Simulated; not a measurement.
## Run report: C$_{6}$H$_{3}$FSn, molecular dynamics

System: C$_{6}$H$_{3}$FSn, SMILES C#[C][Sn]([F])([C]#C)[C]#C.
Method: RKS PBE-d4/def2-SVP.

The geometry comes from this level: PBE0-D4/def2-TZVP.

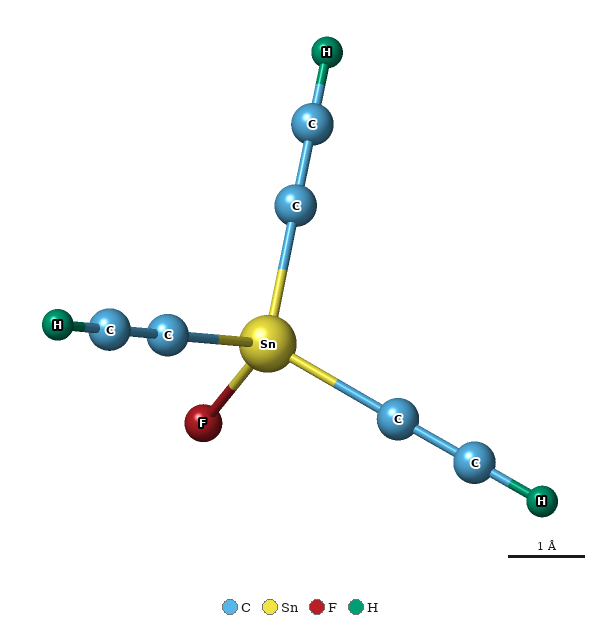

**Figure 1.** The starting structure (ball-and-stick view, seen at a tilt). Sticks mark near contacts.

Summary

```json
{"quantity": "outcome", "value": "finished"}
{"quantity": "mean temperature over the second half", "value": "363 K"}
{"quantity": "trajectory", "value": "30 steps, 30 fs"}
{"quantity": "ensemble", "value": "nve"}
{"quantity": "temperature in the input", "value": "700 K"}
{"quantity": "time step", "value": "1 fs"}
{"quantity": "potential energy (last step)", "value": "−14795.4448 eV"}
{"quantity": "mean-field energy (last step)", "value": "−14795.1613 eV"}
{"quantity": "dispersion energy (last step)", "value": "−0.2835 eV"}
{"quantity": "SCF solution under orbital rotations (last step)", "value": "stable"}
{"quantity": "largest force (length of the vector) (last step)", "value": "2.472 eV/Å"}
{"quantity": "dipole moment (last step)", "value": "3.11 D"}
{"quantity": "hardware", "value": "4 threads of Intel Xeon @ 2.50GHz, 180 GiB of memory available, shared host"}
{"quantity": "wall time", "value": "89 s (CPU time 5.2 min)"}
{"quantity": "peak memory", "value": "0.21 GiB"}
```

So short a trajectory is not equilibrated.

Input
```yaml
crystal:
  periodic: [false, false, false]
  atoms:
    - {symbol: C, position_ang: [-1.047837, 0.547710, 2.914883]}
    - {symbol: C, position_ang: [-0.851748, 0.294566, 1.753754]}
    - {symbol: Sn, position_ang: [-0.497189, -0.133675, -0.225234]}
    - {symbol: F, position_ang: [-2.192280, -0.565470, -0.987975]}
    - {symbol: C, position_ang: [0.203338, 1.492208, -1.269849]}
    - {symbol: C, position_ang: [0.623052, 2.445524, -1.874646]}
    - {symbol: C, position_ang: [0.682526, -1.798809, -0.472276]}
    - {symbol: C, position_ang: [1.382442, -2.769156, -0.611168]}
    - {symbol: H, position_ang: [-1.226198, 0.771042, 3.942387]}
    - {symbol: H, position_ang: [0.990737, 3.289622, -2.412943]}
    - {symbol: H, position_ang: [1.998556, -3.630662, -0.736335]}
basis:
  gaussian: {orbitals: def2-SVP}
hamiltonian: {xc: {name: PBE}, dispersion: d4}
md: {timestep: 1 fs, n_steps: 30, ensemble: nve, temperature: 700, initial_velocities: maxwell_boltzmann, seed: 239}
```

Launched with:
```bash
dft run in.yaml --threads 4 --pin off --events-out ev --progress --plain --max-ram 11315MiB
```

Output
```
Functional definition: PBE
  name "PBE"
  cite "Perdew, Burke & Ernzerhof, Phys. Rev. Lett. 77, 3865 (1996) doi:10.1103/PhysRevLett.77.3865"
  parent pbe
  parameter kappa = 0.804
  parameter beta = 0.06672455060314922
  exchange = pbe_x(kappa = kappa, mu = beta*pi^2/3)
  correlation = pbe_c(beta = beta)
1561 factors; their error is unknown
mean field evaluation 1: about -14778.1208 eV, gradient 8.1e1 eV
mean field evaluation 2: about -14753.5763 eV, gradient 1.3e2 eV
mean field evaluation 4: about -14794.7710 eV, gradient 1.9e1 eV
mean field evaluation 8: about -14795.6210 eV, gradient 2.0e-1 eV
mean field evaluation 16: about -14795.5756 eV, gradient 1.0e-3 eV
mean field -14795.57557190 eV, -543.7273734662 hartree, gradient 2.7e-5 eV, S^2 0.000000; 0 other end points of the search recorded, 0 dependent functions left out
the calculation of the forces begins
reference -14795.57561773 eV, -543.7273751503 hartree; 35, 35 occupied and 104, 104 virtual orbitals, 1561 factors
md step     0: t =     0.00 fs  T =   700.0 K  F+E_penalty+E_count = -14795.87013521 eV  E_kin = 0.814338 eV  conserved = -14795.05579722 eV  (29 SCF iters)
these checks for a lower state are left out or cut short: starts, cluster_reference, orbital_swaps, neighbouring_geometries, increment
1561 factors; their error is unknown
mean field -14795.51624244 eV, -543.7251931486 hartree, gradient 1.0e-5 eV, S^2 0.000000; 0 other end points of the search recorded, 0 dependent functions left out
the calculation of the forces begins
reference -14795.51628819 eV, -543.7251948300 hartree; 35, 35 occupied and 104, 104 virtual orbitals, 1561 factors
md step     1: t =     1.00 fs  T =   652.6 K  F+E_penalty+E_count = -14795.81055426 eV  E_kin = 0.759181 eV  conserved = -14795.05137332 eV  (31 SCF iters, 3 dispersion substeps)
[... from here on the SCF iterations and repeated set-up lines of each step are left out, up to the last step ...]
md step     2: t =     2.00 fs  T =   601.1 K  F+E_penalty+E_count = -14795.74602504 eV  E_kin = 0.699227 eV  conserved = -14795.04679781 eV  (31 SCF iters, 3 dispersion substeps)
md step     3: t =     3.00 fs  T =   596.1 K  F+E_penalty+E_count = -14795.74218834 eV  E_kin = 0.693518 eV  conserved = -14795.04867051 eV  (31 SCF iters, 3 dispersion substeps)
md step     4: t =     4.00 fs  T =   619.7 K  F+E_penalty+E_count = -14795.77424654 eV  E_kin = 0.720954 eV  conserved = -14795.05329277 eV  (32 SCF iters, 3 dispersion substeps)
md step     5: t =     5.00 fs  T =   618.4 K  F+E_penalty+E_count = -14795.77415054 eV  E_kin = 0.719388 eV  conserved = -14795.05476252 eV  (32 SCF iters, 3 dispersion substeps)
md step     6: t =     6.00 fs  T =   572.7 K  F+E_penalty+E_count = -14795.71813960 eV  E_kin = 0.666209 eV  conserved = -14795.05193018 eV  (33 SCF iters, 3 dispersion substeps)
md step     7: t =     7.00 fs  T =   513.2 K  F+E_penalty+E_count = -14795.64570346 eV  E_kin = 0.597000 eV  conserved = -14795.04870304 eV  (32 SCF iters, 3 dispersion substeps)
md step     8: t =     8.00 fs  T =   475.2 K  F+E_penalty+E_count = -14795.60213335 eV  E_kin = 0.552870 eV  conserved = -14795.04926306 eV  (33 SCF iters, 3 dispersion substeps)
md step     9: t =     9.00 fs  T =   454.0 K  F+E_penalty+E_count = -14795.57986310 eV  E_kin = 0.528151 eV  conserved = -14795.05171232 eV  (33 SCF iters, 3 dispersion substeps)
md step    10: t =    10.00 fs  T =   424.3 K  F+E_penalty+E_count = -14795.54492579 eV  E_kin = 0.493554 eV  conserved = -14795.05137190 eV  (33 SCF iters, 3 dispersion substeps)
md step    11: t =    11.00 fs  T =   391.3 K  F+E_penalty+E_count = -14795.50336448 eV  E_kin = 0.455187 eV  conserved = -14795.04817731 eV  (33 SCF iters, 3 dispersion substeps)
md step    12: t =    12.00 fs  T =   389.1 K  F+E_penalty+E_count = -14795.50019349 eV  E_kin = 0.452616 eV  conserved = -14795.04757704 eV  (34 SCF iters, 3 dispersion substeps)
md step    13: t =    13.00 fs  T =   422.3 K  F+E_penalty+E_count = -14795.54273357 eV  E_kin = 0.491272 eV  conserved = -14795.05146190 eV  (34 SCF iters, 3 dispersion substeps)
md step    14: t =    14.00 fs  T =   447.7 K  F+E_penalty+E_count = -14795.57537089 eV  E_kin = 0.520878 eV  conserved = -14795.05449274 eV  (34 SCF iters, 3 dispersion substeps)
md step    15: t =    15.00 fs  T =   429.3 K  F+E_penalty+E_count = -14795.55290608 eV  E_kin = 0.499414 eV  conserved = -14795.05349212 eV  (33 SCF iters, 3 dispersion substeps)
md step    16: t =    16.00 fs  T =   379.3 K  F+E_penalty+E_count = -14795.49099108 eV  E_kin = 0.441231 eV  conserved = -14795.04976042 eV  (33 SCF iters, 3 dispersion substeps)
md step    17: t =    17.00 fs  T =   344.3 K  F+E_penalty+E_count = -14795.44751743 eV  E_kin = 0.400567 eV  conserved = -14795.04695015 eV  (32 SCF iters, 3 dispersion substeps)
md step    18: t =    18.00 fs  T =   356.0 K  F+E_penalty+E_count = -14795.46312268 eV  E_kin = 0.414187 eV  conserved = -14795.04893584 eV  (33 SCF iters, 3 dispersion substeps)
md step    19: t =    19.00 fs  T =   392.4 K  F+E_penalty+E_count = -14795.50910369 eV  E_kin = 0.456457 eV  conserved = -14795.05264642 eV  (32 SCF iters, 3 dispersion substeps)
md step    20: t =    20.00 fs  T =   412.3 K  F+E_penalty+E_count = -14795.53214949 eV  E_kin = 0.479637 eV  conserved = -14795.05251207 eV  (33 SCF iters, 3 dispersion substeps)
md step    21: t =    21.00 fs  T =   412.7 K  F+E_penalty+E_count = -14795.53065103 eV  E_kin = 0.480156 eV  conserved = -14795.05049532 eV  (33 SCF iters, 3 dispersion substeps)
md step    22: t =    22.00 fs  T =   411.9 K  F+E_penalty+E_count = -14795.53028708 eV  E_kin = 0.479209 eV  conserved = -14795.05107818 eV  (33 SCF iters, 3 dispersion substeps)
md step    23: t =    23.00 fs  T =   404.2 K  F+E_penalty+E_count = -14795.52304463 eV  E_kin = 0.470257 eV  conserved = -14795.05278733 eV  (33 SCF iters, 3 dispersion substeps)
md step    24: t =    24.00 fs  T =   371.6 K  F+E_penalty+E_count = -14795.48449046 eV  E_kin = 0.432244 eV  conserved = -14795.05224663 eV  (33 SCF iters, 3 dispersion substeps)
md step    25: t =    25.00 fs  T =   319.7 K  F+E_penalty+E_count = -14795.42165159 eV  E_kin = 0.371973 eV  conserved = -14795.04967864 eV  (33 SCF iters, 3 dispersion substeps)
md step    26: t =    26.00 fs  T =   280.1 K  F+E_penalty+E_count = -14795.37311633 eV  E_kin = 0.325832 eV  conserved = -14795.04728461 eV  (33 SCF iters, 3 dispersion substeps)
md step    27: t =    27.00 fs  T =   281.4 K  F+E_penalty+E_count = -14795.37486498 eV  E_kin = 0.327376 eV  conserved = -14795.04748920 eV  (34 SCF iters, 3 dispersion substeps)
md step    28: t =    28.00 fs  T =   319.0 K  F+E_penalty+E_count = -14795.42220315 eV  E_kin = 0.371143 eV  conserved = -14795.05105977 eV  (34 SCF iters, 3 dispersion substeps)
md step    29: t =    29.00 fs  T =   350.0 K  F+E_penalty+E_count = -14795.46162281 eV  E_kin = 0.407160 eV  conserved = -14795.05446297 eV  (34 SCF iters, 3 dispersion substeps)
these checks for a lower state are left out or cut short: starts, cluster_reference, orbital_swaps, neighbouring_geometries, increment
1561 factors; their error is unknown
mean field -14795.16120316 eV, -543.7121456955 hartree, gradient 1.9e-5 eV, S^2 0.000000; 0 other end points of the search recorded, 0 dependent functions left out
the calculation of the forces begins
reference -14795.16125062 eV, -543.7121474396 hartree; 35, 35 occupied and 104, 104 virtual orbitals, 1561 factors
1561 factors; their error is unknown
mean field evaluation 256: about -14736.7561 eV, gradient 1.5e2 eV
mean field -14795.16120316 eV, -543.7121456955 hartree, gradient 1.9e-5 eV, S^2 0.000000; 1 other end points of the search recorded, 0 dependent functions left out
the calculation of the forces begins
reference -14795.16125062 eV, -543.7121474396 hartree; 35, 35 occupied and 104, 104 virtual orbitals, 1561 factors
md step    30: t =    30.00 fs  T =   336.5 K  F+E_penalty+E_count = -14795.44473580 eV  E_kin = 0.391448 eV  conserved = -14795.05328823 eV  (33 SCF iters, 3 dispersion substeps)
```

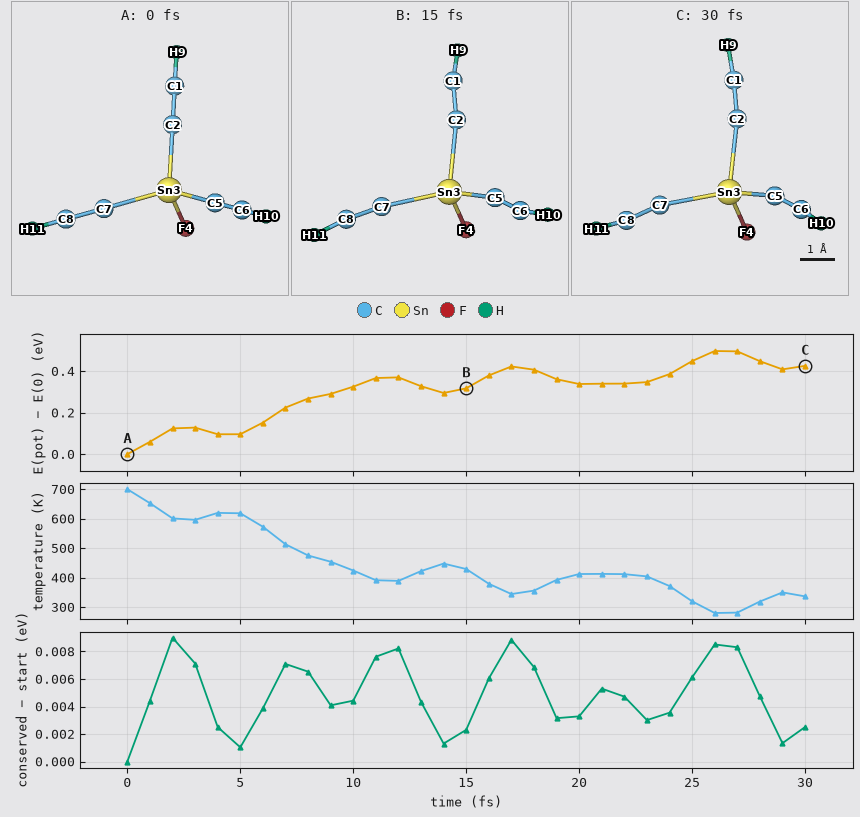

**Figure 2.** Frames of the molecular dynamics (ball-and-stick, seen at a tilt) above the curves, on which the letters mark them. The trajectory kept here has 31 frames over 30 fs. The temperature starts at 700 K, ranges from 280 to 700 K and averages 363 K over the second half. The potential energy ends 0.425 eV above its first value. The conserved quantity stays within 0.009 eV. After an unweighted best fit of the last frame on the first, the root-mean-square displacement is 0.21 Å.

```
Total energy: -14795.44478326 eV, -543.7225670720 hartree
Atom 0 at    -0.986783     0.592215     3.079223 Å, force     0.413382    -0.015149    -0.202023 eV/Å
Atom 1 at    -0.817955     0.490060     1.870732 Å, force    -0.066996    -0.955325    -2.279164 eV/Å
Atom 2 at    -0.533701    -0.157577    -0.264322 Å, force    -0.625443     0.232839     1.745721 eV/Å
Atom 3 at    -2.325732    -0.607598    -1.065978 Å, force     1.231242     0.338345     0.459638 eV/Å
Atom 4 at     0.328888     1.573919    -1.094185 Å, force     0.171555     0.545881    -1.285453 eV/Å
Atom 5 at     0.726400     2.458546    -1.876068 Å, force    -0.113361    -0.962653     0.463896 eV/Å
Atom 6 at     0.701135    -1.900635    -0.326307 Å, force    -1.366695     1.631661    -0.084241 eV/Å
Atom 7 at     1.541509    -2.702303    -0.691698 Å, force     0.060508     0.052727     0.214141 eV/Å
Atom 8 at    -0.891939     0.695450     4.134446 Å, force    -0.256220     0.156662     0.795275 eV/Å
Atom 9 at     1.163506     3.148529    -2.610269 Å, force    -0.267309    -0.120162     0.497911 eV/Å
Atom 10 at     2.331929    -3.376859    -0.865645 Å, force     0.819336    -0.904824    -0.325699 eV/Å
Dipole moment:     0.636699     0.026120    -0.110366 e Å
```

Trajectory as extended XYZ (Å, eV, eV/Å), 9 of the 31 frames kept, from step=0 to step=30
```
11
Properties=species:S:1:pos:R:3:forces:R:3 step=0 time_fs=0.0 energy=-14795.87013 temperature=700.0
C    -1.0478    0.5477    2.9149   -0.2908   0.3643   1.6762
C    -0.8517    0.2946    1.7538    0.3512  -0.3946  -1.8366
Sn   -0.4972   -0.1337   -0.2252    0.6172   0.1573   0.2779
F    -2.1923   -0.5655   -0.9880   -1.0567  -0.2690  -0.4754
C     0.2033    1.4922   -1.2698   -0.6316  -1.5132   0.9831
C     0.6231    2.4455   -1.8746    0.6001   1.3772  -0.8784
C     0.6825   -1.7988   -0.4723   -1.0792   1.5602   0.2389
C     1.3824   -2.7692   -0.6112    1.0055  -1.4057  -0.2043
H    -1.2262    0.7710    3.9424   -0.1084   0.1346   0.6200
H     0.9907    3.2896   -2.4129    0.2213   0.5093  -0.3253
H     1.9986   -3.6307   -0.7363    0.3712  -0.5202  -0.0760
11
Properties=species:S:1:pos:R:3:forces:R:3 step=4 time_fs=4.0 energy=-14795.77425 temperature=619.7
C    -1.0189    0.5548    2.9763   -0.3865  -0.0971  -0.9838
C    -0.8536    0.3353    1.7653   -0.0090   0.1064   1.2000
Sn   -0.5035   -0.1382   -0.2387    0.8184   0.6397   1.0631
F    -2.1910   -0.5668   -0.9889   -1.3444  -0.3292  -0.6150
C     0.2188    1.5132   -1.2302   -1.5530  -3.6569   2.2877
C     0.6343    2.4141   -1.8742    1.7355   4.4106  -2.6485
C     0.6668   -1.7995   -0.4449    0.8303  -0.9214  -0.1555
C     1.4190   -2.7617   -0.6168   -0.5422   0.3891  -0.0583
H    -1.3663    0.7730    3.9901    0.3569  -0.0751  -0.2388
H     0.9603    3.3309   -2.3737   -0.0330  -0.4475   0.0592
H     2.0072   -3.6441   -0.8305    0.1270  -0.0187   0.0898
11
Properties=species:S:1:pos:R:3:forces:R:3 step=8 time_fs=8.0 energy=-14795.60213 temperature=475.2
C    -0.9953    0.5610    3.0264   -0.7061  -0.1371  -1.8495
C    -0.8552    0.3768    1.7894   -0.0121   0.0221   1.8645
Sn   -0.5089   -0.1420   -0.2507    0.5029   0.1331   2.0854
F    -2.2004   -0.5707   -0.9947   -1.2865  -0.3093  -0.5894
C     0.2192    1.4979   -1.1690    1.4796   2.8529  -2.5566
C     0.6621    2.4259   -1.8986   -1.4498  -2.5879   2.3893
C     0.6602   -1.8100   -0.4193    1.4711  -1.6117  -0.3584
C     1.4496   -2.7510   -0.6237   -0.5792   0.0219  -0.2691
H    -1.4529    0.7671    4.0165    0.7064  -0.1531  -0.5959
H     0.9381    3.3479   -2.3463    0.3948   0.7039  -0.5904
H     2.0374   -3.6623   -0.9077   -0.5210   1.0654   0.4700
11
Properties=species:S:1:pos:R:3:forces:R:3 step=11 time_fs=11.0 energy=-14795.50336 temperature=391.3
C    -0.9831    0.5644    3.0492   -0.2778  -0.2061  -2.1745
C    -0.8565    0.4081    1.8222    0.2772  -0.4123   0.0578
Sn   -0.5125   -0.1447   -0.2580    0.3378  -0.1021   2.5359
F    -2.2143   -0.5752   -1.0022   -0.9918  -0.2345  -0.4655
C     0.2289    1.5037   -1.1397    1.7900   3.4587  -3.1909
C     0.6742    2.4211   -1.9024   -1.1489  -1.1499   1.9675
C     0.6668   -1.8306   -0.4028    0.7080  -0.5665  -0.2079
C     1.4676   -2.7421   -0.6307   -1.4278   1.3412   0.2276
H    -1.4536    0.7488    3.9845    0.0436   0.1644   1.0311
H     0.9533    3.4053   -2.3723   -0.1898  -1.2892   0.3929
H     2.0196   -3.5881   -0.9258    0.8793  -1.0039  -0.1739
11
Properties=species:S:1:pos:R:3:forces:R:3 step=15 time_fs=15.0 energy=-14795.55291 temperature=429.3
C    -0.9717    0.5679    3.0624   -1.1782   0.4010   2.0630
C    -0.8545    0.4444    1.8617    0.6453  -0.9817  -3.4233
Sn   -0.5168   -0.1483   -0.2649    0.3121   0.2564   2.5067
F    -2.2395   -0.5829   -1.0153   -0.3958  -0.0753  -0.2304
C     0.2591    1.5445   -1.1322   -0.1921  -0.8077  -0.1134
C     0.6791    2.4043   -1.8881    0.1301   1.1355  -0.1700
C     0.6802   -1.8603   -0.3824   -1.6833   2.2027   0.3982
C     1.4808   -2.7220   -0.6396    1.7003  -2.4814  -0.9125
H    -1.4317    0.7393    4.0445    0.6334  -0.0717  -0.2194
H     0.9559    3.3349   -2.3671    0.1822  -0.0839  -0.2459
H     2.0864   -3.5817   -0.9598   -0.1540   0.5061   0.3469
11
Properties=species:S:1:pos:R:3:forces:R:3 step=19 time_fs=19.0 energy=-14795.50910 temperature=392.4
C    -0.9730    0.5751    3.0923   -0.4400   0.0179  -0.9521
C    -0.8452    0.4691    1.8648    0.2314  -0.7687  -0.8671
Sn   -0.5208   -0.1516   -0.2685   -0.0084   0.6728   2.1852
F    -2.2679   -0.5912   -1.0303    0.2207   0.0865   0.0202
C     0.2871    1.5756   -1.1261   -1.8079  -4.1222   2.5741
C     0.6852    2.4011   -1.8754    1.2484   3.0328  -2.2080
C     0.6772   -1.8679   -0.3584    0.0717   0.2568  -0.2784
C     1.5086   -2.7246   -0.6572   -0.3312  -0.0119  -0.0512
H    -1.3314    0.7255    4.1033    0.2939   0.0268   0.1548
H     0.9903    3.2610   -2.4073    0.4313   0.7732  -0.7110
H     2.1566   -3.5405   -0.9562    0.0902   0.0361   0.1335
11
Properties=species:S:1:pos:R:3:forces:R:3 step=22 time_fs=22.0 energy=-14795.53029 temperature=411.9
C    -0.9787    0.5812    3.1106    0.1647  -0.2531  -3.4315
C    -0.8359    0.4809    1.8569   -0.1854  -0.5688   1.5105
Sn   -0.5237   -0.1535   -0.2694   -0.4468   0.5116   2.0603
F    -2.2883   -0.5970   -1.0416    0.6060   0.1826   0.1839
C     0.2951    1.5687   -1.1038   -0.3612  -0.9350  -0.0837
C     0.6986    2.4204   -1.8813    0.6343   1.6878  -1.0029
C     0.6736   -1.8691   -0.3421    1.6738  -1.4461  -0.9514
C     1.5292   -2.7298   -0.6719   -2.4821   2.4150   0.9145
H    -1.2194    0.7155    4.1514    0.0904   0.0809   0.3055
H     1.0565    3.2791   -2.5032   -0.3474  -0.9641   0.6575
H     2.2130   -3.4958   -0.9359    0.6537  -0.7108  -0.1626
11
Properties=species:S:1:pos:R:3:forces:R:3 step=26 time_fs=26.0 energy=-14795.37312 temperature=280.1
C    -0.9848    0.5870    3.1020    0.3151  -0.0236  -0.8926
C    -0.8254    0.4899    1.8612   -0.2514  -0.6841   0.5637
Sn   -0.5282   -0.1556   -0.2682   -0.7962   0.0194   2.0306
F    -2.3110   -0.6034   -1.0552    0.9915   0.2773   0.3501
C     0.3040    1.5542   -1.0792    1.5130   3.2379  -3.5553
C     0.7205    2.4577   -1.8946   -1.5628  -3.5410   3.0758
C     0.6850   -1.8842   -0.3302    0.4004  -0.1220  -0.6349
C     1.5350   -2.7161   -0.6833    0.3742  -0.3220   0.1411
H    -1.0553    0.7084    4.2153    0.0159  -0.0769  -1.3127
H     1.1103    3.2077   -2.5635    0.0869   0.2844  -0.0626
H     2.3287   -3.4829   -0.9154   -1.0867   0.9505   0.2968
11
Properties=species:S:1:pos:R:3:forces:R:3 step=30 time_fs=30.0 energy=-14795.44474 temperature=336.5
C    -0.9868    0.5922    3.0792    0.4134  -0.0151  -0.2020
C    -0.8180    0.4901    1.8707   -0.0670  -0.9553  -2.2792
Sn   -0.5337   -0.1576   -0.2643   -0.6254   0.2328   1.7457
F    -2.3257   -0.6076   -1.0660    1.2312   0.3383   0.4596
C     0.3289    1.5739   -1.0942    0.1716   0.5459  -1.2855
C     0.7264    2.4585   -1.8761   -0.1134  -0.9627   0.4639
C     0.7011   -1.9006   -0.3263   -1.3667   1.6317  -0.0842
C     1.5415   -2.7023   -0.6917    0.0605   0.0527   0.2141
H    -0.8919    0.6955    4.1344   -0.2562   0.1567   0.7953
H     1.1635    3.1485   -2.6103   -0.2673  -0.1202   0.4979
H     2.3319   -3.3769   -0.8656    0.8193  -0.9048  -0.3257
```
